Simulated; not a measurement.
# MgSiH₂ (singlet): one geometry, many settings at scale of all distances = 0.872

What do other methods and options give for MgSiH₂ (singlet) at this geometry, and how long do they take?

Method: the settings change from run to run; program: unnamed code, Gaussian basis.

21 further runs of the same task are left out: 8 for a known fault of the program, 10 that didn't finish, 3 set aside as unsound or not needed.

### 1 What is computed

The geometry derives from a PBE0/def2-TZVP stationary point (not a proven minimum). All distances are scaled together.

4 atoms, charge 0, spin multiplicity 1.

Atoms are counted from 1 here; the program's logs count them from 0.

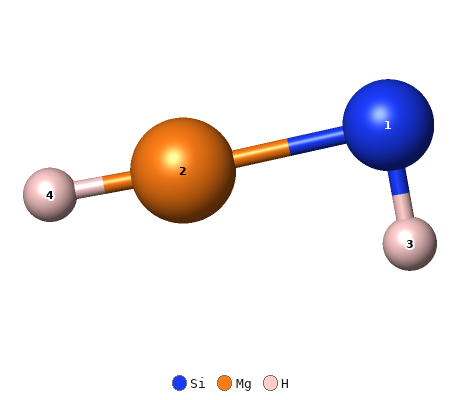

The geometry (silicon blue, magnesium orange, hydrogen pink); atoms are numbered from 1 in the order of the file.

Geometry (Å):

```xyz
4
H2MgSi
Si    0.0000   -0.0661    1.1106
Mg    0.0000    0.0226   -1.2167
H     0.0000    1.2721    1.1064
H     0.0000    0.0236   -2.7153
```

### 2 CASCI(4,2)/6-31G

in.yaml

```yaml
crystal:
  periodic: [false, false, false]
  atoms:
    - {symbol: Si, position_ang: [0.000000, -0.066100, 1.110647]}
    - {symbol: Mg, position_ang: [0.000000, 0.022649, -1.216679]}
    - {symbol: H, position_ang: [0.000000, 1.272091, 1.106374]}
    - {symbol: H, position_ang: [0.000000, 0.023593, -2.715311]}
basis:
  gaussian: {orbitals: 6-31G}
correlation: {active_space: {window: {electrons: 4, orbitals: 2}, fixed_orbitals: true}}
```

On the command line:

```sh
> dft run in.yaml --threads 1 --pin off --events-out ev --progress --plain --max-ram 2393MiB
```

Standard output:

```text
Functional definition: HF
  name "HF"
  cite "Fock, Z. Phys. 61, 126 (1930) doi:10.1007/BF01340294"
  parent pbe
  exchange = exact_x
  correlation = 0
336 factors; integrals over basis functions are off by at most 1.6e-4 eV
mean field evaluation 1: about -13319.5923 eV, gradient 8.1e0 eV
mean field evaluation 2: about -13319.6262 eV, gradient 8.2e0 eV
mean field evaluation 4: about -13320.1596 eV, gradient 4.8e-1 eV
mean field evaluation 8: about -13320.1633 eV, gradient 6.2e-4 eV
mean field -13320.16331216 eV, -489.5069729909 hartree, gradient 2.2e-6 eV, S^2 0.000000; 0 other end points of the search recorded, 0 dependent functions left out
reference -13320.16331216 eV, -489.5069729909 hartree; 14, 14 occupied and 16, 16 virtual orbitals, 336 factors
state -13320.16331216 eV, -489.5069729909 hartree
Total energy: -13320.16331216 eV, -489.5069729909 hartree
```

Run time: 0.15 s. Hardware: 1 thread of Intel Xeon 6975P-C, shared host.

From the report: 1 determinant; active occupations 2.00, 2.00. With so small a space the active step adds no correlation: the energy is the mean field's.

### 3 BCCD(T) on UHF/STO-3G

in.yaml: that of step 2 with these lines changed.

```diff
@@ -8,3 +8,4 @@
 basis:
-  gaussian: {orbitals: 6-31G}
-correlation: {active_space: {window: {electrons: 4, orbitals: 2}, fixed_orbitals: true}}
+  gaussian: {orbitals: STO-3G}
+magnetization: {spin_polarized: true, initial_magnetization: 0}
+correlation: {method: bccd_t, electrons: valence}
```

Launched as before.

Standard output, cut to the lines that bear on the results:

```text
Functional definition: HF
  name "HF"
  cite "Fock, Z. Phys. 61, 126 (1930) doi:10.1007/BF01340294"
  parent pbe
[...]
201 factors; integrals over basis functions are off by at most 1.3e-4 eV
[...]
mean field -13163.37076142 eV, -483.7449530289 hartree, gradient 2.4e-6 eV, S^2 0.518278; 6 other end points of the search recorded, 0 dependent functions left out
determinant -13163.37076142 eV, -483.7449530289 hartree, with singles and doubles -13165.26372518 eV, -483.8145181642 hartree
determinant -13162.53576576 eV, -483.7142675047 hartree, with singles and doubles -13164.70440567 eV, -483.7939635511 hartree
6 core orbitals not correlated: weight in the atoms' cores, before any rotation towards them, 1.000 or more for the frozen orbitals, at most 0.000 for the correlated occupied ones
reference -13163.37076142 eV, -483.7449530289 hartree; 8, 8 occupied and 6, 6 virtual orbitals, 201 factors
second order -1.43288604 eV of doubles, -0.00000000 eV of singles
cycle   1  -1.90315513 eV  change   -1.0e-2 eV  update   8.6e-3
[...]
cycle  22  -1.94791667 eV  change   -2.9e-6 eV  update   7.8e-7
perturbative correction -0.03940332 eV, -0.0014480453 hartree
Total energy: -13165.35808141 eV, -483.8179856915 hartree
```

Wall time 0.42 s (1 thread of Intel Xeon 6975P-C, shared host).

From the report: ⟨S²⟩ of the determinant 0.518 (pure singlet: 0.00); correlation -1.9873 eV; largest double amplitude 0.10. The determinant is far from a pure spin state, so its energy mixes those of several spin states (harmless only where they are near-degenerate, as at dissociation).

### 4 NEVPT4(SD)(10,6)/6-31G

in.yaml: that of step 3 with these lines changed.

```diff
@@ -8,4 +8,4 @@
 basis:
-  gaussian: {orbitals: STO-3G}
-magnetization: {spin_polarized: true, initial_magnetization: 0}
-correlation: {method: bccd_t, electrons: valence}
+  gaussian: {orbitals: 6-31G}
+correlation: {method: fic_nevpt4_sd, electrons: all, active_space: {window: {electrons: 10, orbitals: 6}}}
+accuracy: high
```

Launched as before.

Standard output, cut to the lines that bear on the results:

```text
Functional definition: HF
  name "HF"
  cite "Fock, Z. Phys. 61, 126 (1930) doi:10.1007/BF01340294"
  parent pbe
[...]
650 factors; integrals over basis functions are off by at most 3.7e-9 eV
[...]
mean field -13320.16352014 eV, -489.5069806340 hartree, gradient 2.2e-8 eV, S^2 0.000000; 0 other end points of the search recorded, 0 dependent functions left out; unrestricted orbitals would lower it
reference -13320.16352014 eV, -489.5069806340 hartree; 14, 14 occupied and 16, 16 virtual orbitals, 650 factors
state -13320.55743861 eV, -489.5214568708 hartree
state -13320.55743861 eV, -489.5214568708 hartree; corrected -13322.19105277 eV, -489.5814910839 hartree
state -13320.50967806 eV, -489.5197017031 hartree
state -13320.50967806 eV, -489.5197017031 hartree; corrected -13322.38050875 eV, -489.5884534628 hartree
state -13320.50967806 eV, -489.5197017031 hartree; corrected -13322.38050875 eV, -489.5884534628 hartree
WARN: 2 active orbitals are nearly empty or full. The corrections depend on them more than the energy does, and are more stable in an active space without them
WARN: the results are in doubt because another end's mean lies 0.048 eV lower, and its corrected mean 0.189 eV higher
Total energy: -13322.38050875 eV, -489.5884534628 hartree
In doubt: another end's mean lies 0.048 eV lower, and its corrected mean 0.189 eV higher
```

Run time: 2.7 s. Hardware: 1 thread of Intel Xeon 6975P-C, shared host.

From the report: 20 determinants; active occupations 2.00, 2.00, 2.00, 1.99, 1.94, 0.06. Mind the lines of doubt at the end of the log.

### 5 BCCD on UHF/6-31G*

in.yaml: that of step 4 with these lines changed.

```diff
@@ -8,4 +8,5 @@
 basis:
-  gaussian: {orbitals: 6-31G}
-correlation: {method: fic_nevpt4_sd, electrons: all, active_space: {window: {electrons: 10, orbitals: 6}}}
-accuracy: high
+  gaussian: {orbitals: "6-31G*"}
+magnetization: {spin_polarized: true, initial_magnetization: 0}
+correlation: {method: bccd, electrons: all}
+scf: {omitted_lower_state_checks: [cluster_reference]}
```

The command is unchanged.

Standard output, cut to the lines that bear on the results:

```text
Functional definition: HF
  name "HF"
  cite "Fock, Z. Phys. 61, 126 (1930) doi:10.1007/BF01340294"
  parent pbe
[...]
366 factors; integrals over basis functions are off by at most 7.2e-4 eV
[...]
mean field -13321.53905619 eV, -489.5575306517 hartree, gradient 2.3e-6 eV, S^2 0.892755; 9 other end points of the search recorded, 0 dependent functions left out
reference -13321.53905619 eV, -489.5575306517 hartree; 14, 14 occupied and 28, 28 virtual orbitals, 366 factors
second order -2.73286297 eV of doubles, -0.00000000 eV of singles
cycle   1  -3.24751926 eV  change   -5.1e-1 eV  update   6.9e-2
[...]
cycle  15  -3.51227445 eV  change   -4.5e-6 eV  update   3.0e-5
Total energy: -13325.05133064 eV, -489.6866043570 hartree
Checks for a lower state left out: cluster_reference
```

Wall time 2.8 s (1 thread of Intel Xeon 6975P-C, shared host).

From the report: ⟨S²⟩ of the determinant 0.893 (pure singlet: 0.00); correlation -3.5123 eV; largest double amplitude 0.06. The determinant is far from a pure spin state, so its energy mixes those of several spin states (harmless only where they are near-degenerate, as at dissociation).

### 6 BCCD on RHF/cc-pVDZ

in.yaml: that of step 5 with these lines changed.

```diff
@@ -8,5 +8,4 @@
 basis:
-  gaussian: {orbitals: "6-31G*"}
-magnetization: {spin_polarized: true, initial_magnetization: 0}
-correlation: {method: bccd, electrons: all}
-scf: {omitted_lower_state_checks: [cluster_reference]}
+  gaussian: {orbitals: cc-pVDZ}
+magnetization: {spin_polarized: false}
+correlation: {method: bccd, electrons: outside_noble_gas}
```

Launched as before.

Standard output, cut to the lines that bear on the results:

```text
Functional definition: HF
  name "HF"
  cite "Fock, Z. Phys. 61, 126 (1930) doi:10.1007/BF01340294"
  parent pbe
[...]
435 factors; integrals over basis functions are off by at most 1.2e-3 eV
[...]
mean field -13321.87000731 eV, -489.5696928810 hartree, gradient 1.5e-6 eV, S^2 0.000000; 1 other end points of the search recorded, 0 dependent functions left out; unrestricted orbitals would lower it
determinant -13321.87000731 eV, -489.5696928810 hartree, with singles and doubles -13326.00946681 eV, -489.7218152116 hartree
determinant -13319.89617365 eV, -489.4971558317 hartree, with singles and doubles -13324.16621372 eV, -489.6540769099 hartree
10 core orbitals not correlated: weight in the atoms' cores, before any rotation towards them, 1.000 or more for the frozen orbitals, at most 0.000 for the correlated occupied ones
reference -13321.87000731 eV, -489.5696928810 hartree; 4, 4 occupied and 32, 32 virtual orbitals, 435 factors
second order -3.17299395 eV of doubles, -0.00000000 eV of singles
cycle   1  -4.13724986 eV  change    2.2e-3 eV  update   2.9e-3
[...]
cycle   9  -4.13779017 eV  change    1.1e-6 eV  update   4.2e-6
Total energy: -13326.00779749 eV, -489.7217538651 hartree
```

Wall time 0.63 s (1 thread of Intel Xeon 6975P-C, shared host).

From the report: correlation -4.1378 eV; largest double amplitude 0.12.

### 7 CISD/6-31G

in.yaml: that of step 6 with these lines changed.

```diff
@@ -8,4 +8,5 @@
 basis:
-  gaussian: {orbitals: cc-pVDZ}
-magnetization: {spin_polarized: false}
-correlation: {method: bccd, electrons: outside_noble_gas}
+  gaussian: {orbitals: 6-31G}
+correlation: {active_space: {ras: {orbitals: [14, 0, 16], electrons: 28, max_holes: 2, max_particles: 2}, fixed_orbitals: true}}
+accuracy: high
+output: {forces: true}
```

Same command.

Standard output, cut to the lines that bear on the results:

```text
Functional definition: HF
  name "HF"
  cite "Fock, Z. Phys. 61, 126 (1930) doi:10.1007/BF01340294"
  parent pbe
[...]
650 factors; integrals over basis functions are off by at most 3.7e-9 eV
[...]
mean field -13320.16352014 eV, -489.5069806340 hartree, gradient 2.2e-8 eV, S^2 0.000000; 0 other end points of the search recorded, 0 dependent functions left out
reference -13320.16352014 eV, -489.5069806340 hartree; 14, 14 occupied and 16, 16 virtual orbitals, 650 factors
state -13322.34874084 eV, -489.5872860137 hartree
[...]
Total energy: -13322.34874084 eV, -489.5872860137 hartree
Atom 0 at     0.000000    -0.066100     1.110647 Å, force     0.000000    -5.278723     3.270672 eV/Å
Atom 1 at     0.000000     0.022649    -1.216679 Å, force    -0.000000    -0.031296    -0.110033 eV/Å
Atom 2 at     0.000000     1.272091     1.106374 Å, force    -0.000000     5.300408     0.245631 eV/Å
Atom 3 at     0.000000     0.023593    -2.715311 Å, force     0.000000     0.009611    -3.406269 eV/Å
Dipole moment:    -0.000000     0.159592    -0.097146 e Å
```

Run time: 4.6 s. Hardware: 1 thread of Intel Xeon 6975P-C, shared host.

From the report: 40,545 determinants.

### 8 CASSCF(6,5)/6-31G

in.yaml: that of step 7 with these lines changed.

```diff
@@ -9,4 +9,3 @@
   gaussian: {orbitals: 6-31G}
-correlation: {active_space: {ras: {orbitals: [14, 0, 16], electrons: 28, max_holes: 2, max_particles: 2}, fixed_orbitals: true}}
-accuracy: high
+correlation: {active_space: {window: {electrons: 6, orbitals: 5}}}
 output: {forces: true}
```

Same command.

Standard output, cut to the lines that bear on the results:

```text
Functional definition: HF
  name "HF"
  cite "Fock, Z. Phys. 61, 126 (1930) doi:10.1007/BF01340294"
  parent pbe
[...]
336 factors; integrals over basis functions are off by at most 1.6e-4 eV
[...]
mean field -13320.16331216 eV, -489.5069729909 hartree, gradient 2.2e-6 eV, S^2 0.000000; 0 other end points of the search recorded, 0 dependent functions left out
reference -13320.16331216 eV, -489.5069729909 hartree; 14, 14 occupied and 16, 16 virtual orbitals, 336 factors
state -13320.89049159 eV, -489.5336963421 hartree
[...]
Total energy: -13320.89049159 eV, -489.5336963421 hartree
Atom 0 at     0.000000    -0.066100     1.110647 Å, force    -0.000000    -5.271758     3.180458 eV/Å
Atom 1 at     0.000000     0.022649    -1.216679 Å, force    -0.000000    -0.114909    -0.164753 eV/Å
Atom 2 at     0.000000     1.272091     1.106374 Å, force     0.000000     5.342166     0.287907 eV/Å
Atom 3 at     0.000000     0.023593    -2.715311 Å, force     0.000000     0.044502    -3.303613 eV/Å
Dipole moment:    -0.000000     0.180237    -0.151020 e Å
```

It took 0.42 s on 1 thread of Intel Xeon 6975P-C, shared host.

From the report: 100 determinants; active occupations 1.99, 1.98, 1.94, 0.06, 0.02.

### 9 CASSCF(2,6)/cc-pVDZ

in.yaml: that of step 8 with these lines changed.

```diff
@@ -8,4 +8,4 @@
 basis:
-  gaussian: {orbitals: 6-31G}
-correlation: {active_space: {window: {electrons: 6, orbitals: 5}}}
+  gaussian: {orbitals: cc-pVDZ}
+correlation: {active_space: {window: {electrons: 2, orbitals: 6}}}
 output: {forces: true}
```

Same command.

Standard output, cut to the lines that bear on the results:

```text
Functional definition: HF
  name "HF"
  cite "Fock, Z. Phys. 61, 126 (1930) doi:10.1007/BF01340294"
  parent pbe
[...]
435 factors; integrals over basis functions are off by at most 1.2e-3 eV
[...]
mean field -13321.87000731 eV, -489.5696928810 hartree, gradient 1.5e-6 eV, S^2 0.000000; 0 other end points of the search recorded, 0 dependent functions left out
reference -13321.87000731 eV, -489.5696928810 hartree; 14, 14 occupied and 32, 32 virtual orbitals, 435 factors
state -13322.73348712 eV, -489.6014251787 hartree
[...]
Total energy: -13322.73348712 eV, -489.6014251787 hartree
Atom 0 at     0.000000    -0.066100     1.110647 Å, force    -0.000000    -4.668128     3.139061 eV/Å
Atom 1 at     0.000000     0.022649    -1.216679 Å, force     0.000000    -0.064782    -0.141824 eV/Å
Atom 2 at     0.000000     1.272091     1.106374 Å, force    -0.000000     4.679592     0.166759 eV/Å
Atom 3 at     0.000000     0.023593    -2.715311 Å, force     0.000000     0.053318    -3.163996 eV/Å
Dipole moment:    -0.000000     0.113791    -0.074978 e Å
```

Wall time 1.6 s (1 thread of Intel Xeon 6975P-C, shared host).

From the report: 36 determinants; active occupations 1.90, 0.07, 0.01, 0.01, 0.00, 0.00.

### 10 CASSCF(2,7)/def2-mTZVP

in.yaml: that of step 9 with these lines changed.

```diff
@@ -8,4 +8,3 @@
 basis:
-  gaussian: {orbitals: cc-pVDZ}
-correlation: {active_space: {window: {electrons: 2, orbitals: 6}}}
-output: {forces: true}
+  gaussian: {orbitals: def2-mTZVP}
+correlation: {active_space: {window: {electrons: 2, orbitals: 7}}}
```

Same command.

Standard output:

```text
Functional definition: HF
  name "HF"
  cite "Fock, Z. Phys. 61, 126 (1930) doi:10.1007/BF01340294"
  parent pbe
  exchange = exact_x
  correlation = 0
401 factors; integrals over basis functions are off by at most 7.4e-4 eV
mean field evaluation 1: about -13320.9924 eV, gradient 9.3e0 eV
mean field evaluation 2: about -13320.9975 eV, gradient 9.3e0 eV
mean field evaluation 4: about -13321.5857 eV, gradient 6.2e-1 eV
mean field evaluation 8: about -13321.5896 eV, gradient 6.9e-4 eV
mean field -13321.58957857 eV, -489.5593873147 hartree, gradient 3.6e-6 eV, S^2 0.000000; 0 other end points of the search recorded, 0 dependent functions left out
reference -13321.58957857 eV, -489.5593873147 hartree; 14, 14 occupied and 28, 28 virtual orbitals, 401 factors
state -13322.35276683 eV, -489.5874339660 hartree
Total energy: -13322.35276683 eV, -489.5874339660 hartree
```

Wall time 3.7 s (1 thread of Intel Xeon 6975P-C, shared host).

From the report: 49 determinants; active occupations 1.92, 0.06, 0.01, 0.01, 0.00, 0.00, 0.00.

### 11 All runs side by side

Where basis and cores are those of an earlier FCI/6-31G run (-13322.3560 eV), and the state is the same kind, the miss against it is given. † marks a result that the program doubts.

| level | correlated | functions | energy (eV) | from FCI (meV) | time |
| --- | --- | --- | --- | --- | --- |
| CASCI(4,2)/6-31G |  | 30 | -13320.1633 | 2192.7 | 0.15 s |
| BCCD(T) on UHF/STO-3G | valence | 20 | -13165.3581 |  | 0.42 s |
| NEVPT4(SD)(10,6)/6-31G † | all | 30 | -13322.3805 |  | 2.7 s |
| BCCD on UHF/6-31G* | all | 42 | -13325.0513 |  | 2.8 s |
| BCCD on RHF/cc-pVDZ | outside noble gas | 46 | -13326.0078 |  | 0.63 s |
| CISD/6-31G | all | 30 | -13322.3487 |  | 4.6 s |
| CASSCF(6,5)/6-31G |  | 30 | -13320.8905 | 1465.5 | 0.42 s |
| CASSCF(2,6)/cc-pVDZ |  | 46 | -13322.7335 |  | 1.6 s |
| CASSCF(2,7)/def2-mTZVP |  | 42 | -13322.3528 |  | 3.7 s |

### 12 What came out

| quantity | value |
| --- | --- |
| runs | 9 |
| quickest | CASCI(4,2)/6-31G, 0.15 s |
| slowest | CISD/6-31G, 4.6 s |

What this shows: Total energies in different bases, with other cores or another treatment of relativity can't be set against each other. CISD/6-31G took 31 times as long as CASCI(4,2)/6-31G; the jobs differ in more than the method. Hartree-Fock, CASSCF and CASCI lack dynamic correlation by design.
